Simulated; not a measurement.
# Run report: C2HSSi, single-point calculation

System: C2HSSi, multiplicity 2.
Method: UKS PBE0-D4/def2-TZVPP.

The geometry is a minimum found at another level. The geometry comes from this level: PBE0-D4/def2-TZVP.

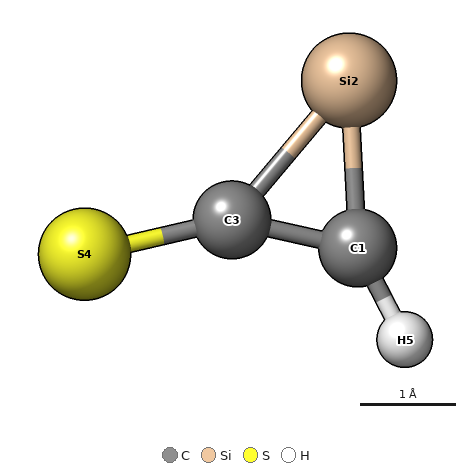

Figure 1. The structure (ball-and-stick view, seen on its broad side; atoms are numbered from 1 in the order of the input).

The input:
```yaml
crystal:
  periodic: [false, false, false]
  atoms:
    - {symbol: C, position_ang: [-0.252423, 0.745585, 0.061786]}
    - {symbol: Si, position_ang: [-0.646821, -0.080277, 1.574423]}
    - {symbol: C, position_ang: [0.203130, -0.528108, -0.100924]}
    - {symbol: S, position_ang: [0.910361, -1.721255, -0.911247]}
    - {symbol: H, position_ang: [-0.214237, 1.584055, -0.624038]}
basis:
  gaussian: {orbitals: def2-TZVPP}
magnetization: {spin_polarized: true, initial_magnetization: 1}
hamiltonian: {xc: pbe0, dispersion: d4}
output: {orbitals: {seedname: orbitals}}
```

Command:
```bash
dft run in.yaml --threads 2 --pin off --events-out ev --progress --plain --max-ram 4352MiB
```

Output:
```
Functional definition: PBE0
  name "PBE0"
  cite "Adamo & Barone, J. Chem. Phys. 110, 6158 (1999) doi:10.1063/1.478522"
  cite "Perdew, Burke & Ernzerhof, Phys. Rev. Lett. 77, 3865 (1996) doi:10.1103/PhysRevLett.77.3865"
  parent pbe
  parameter a = 0.25
  parameter kappa = 0.804
  parameter beta = 0.06672455060314922
  exchange = (1 - a)*pbe_x(kappa = kappa, mu = beta*pi^2/3) + a*exact_x
  correlation = pbe_c(beta = beta)
1025 factors; their error is unknown
mean field evaluation 1: about -20780.6826 eV, gradient 4.8e1 eV
mean field evaluation 2: about -20729.3647 eV, gradient 9.9e1 eV
mean field evaluation 4: about -20791.6857 eV, gradient 8.6e0 eV
mean field evaluation 8: about -20792.1421 eV, gradient 1.9e-1 eV
mean field evaluation 16: about -20792.1735 eV, gradient 1.4e-3 eV
mean field -20792.17347131 eV, -764.0982816292 hartree, gradient 5.9e-5 eV, S^2 0.757704; 0 other end points of the search recorded, 0 dependent functions left out
reference -20792.17349559 eV, -764.0982825215 hartree; 22, 21 occupied and 138, 139 virtual orbitals, 1025 factors
Total energy: -20792.30348832 eV, -764.1030596663 hartree
```

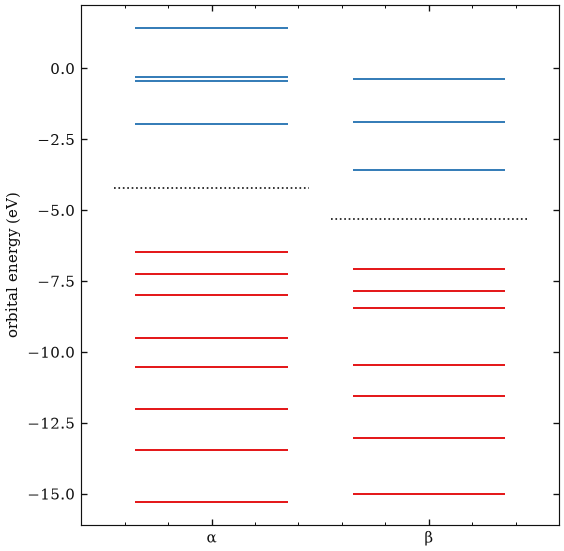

Figure 2. Orbital energies near the frontier for α and β spins; the dotted line parts filled from empty levels, and levels within 0.02 eV of each other stand side by side. α: highest filled −6.48 eV, lowest empty −1.97 eV, 4.51 eV apart; β: highest filled −7.07 eV, lowest empty −3.58 eV, 3.49 eV apart.

Summary:

- outcome: converged
- total energy: −20792.3035 eV
- mean-field energy: −20792.1735 eV
- dispersion energy: −0.1300 eV
- ⟨S²⟩: 0.758
- SCF solution under orbital rotations: stable
- HOMO (either spin): −6.48 eV
- LUMO (either spin): −3.58 eV
- hardware: 2 threads of Arm Neoverse V1, 23 GiB of memory available, shared host
- wall time: 4.8 s (CPU time 9.2 s)
- peak memory: 0.41 GiB
